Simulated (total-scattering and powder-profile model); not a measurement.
# Reading crystallite size from peak widths: Ca₃MnCoO₆

Ca₃MnCoO₆ in the trigonal space group R3̄c; a = 9.131 Å and c = 10.582 Å. The lines were simulated for Co Kα₁ and Kα₂ radiation with everything equal but the crystallites: large ones, ones of 20 nm and 8 nm, and ones with a microstrain of 0.1 %. The left panel shows the shape that the simulation gives one line, without its neighbours; the right one shows the widths of all lines. All widths are those of the Kα₁ line alone; the Kα₂ line beside it widens the peak that is measured.

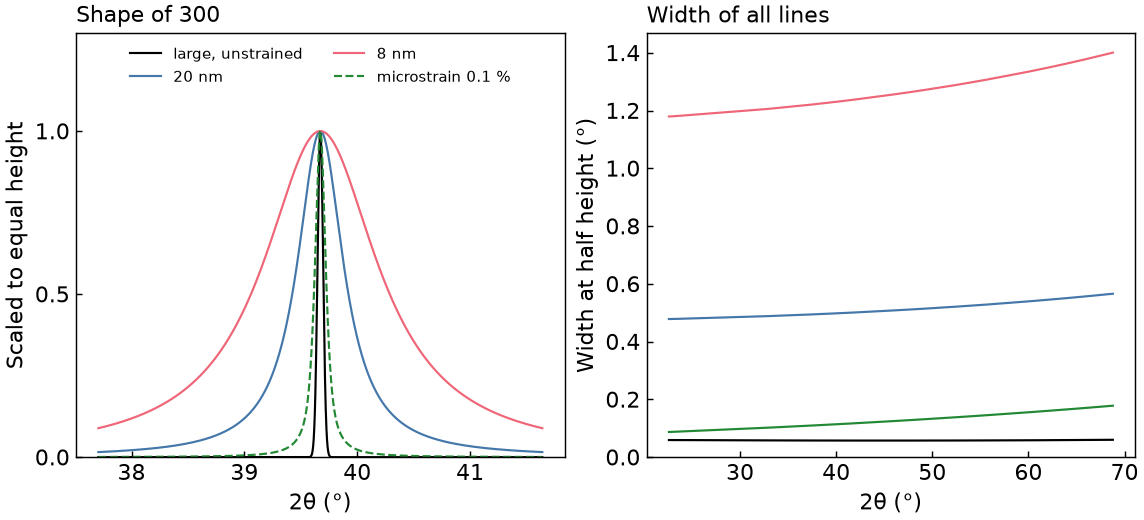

(300) at 39.7° is 0.058° wide for large, unstrained crystallites, which is the instrument's share, and 1.229° for crystallites of 8 nm. Scherrer's formula D = 0.9λ/(β cos θ), with the difference of 1.172° as β, gives 8.4 nm, close to the 8 nm put in. Microstrain, a spread of the lattice constants, broadens lines by 4ε tan θ and so acts most at high angles (0.087° to 0.178° wide over this range at 0.1 %), while the size broadens them by 1/cos θ, nearly evenly at low angles. That difference tells the two apart.
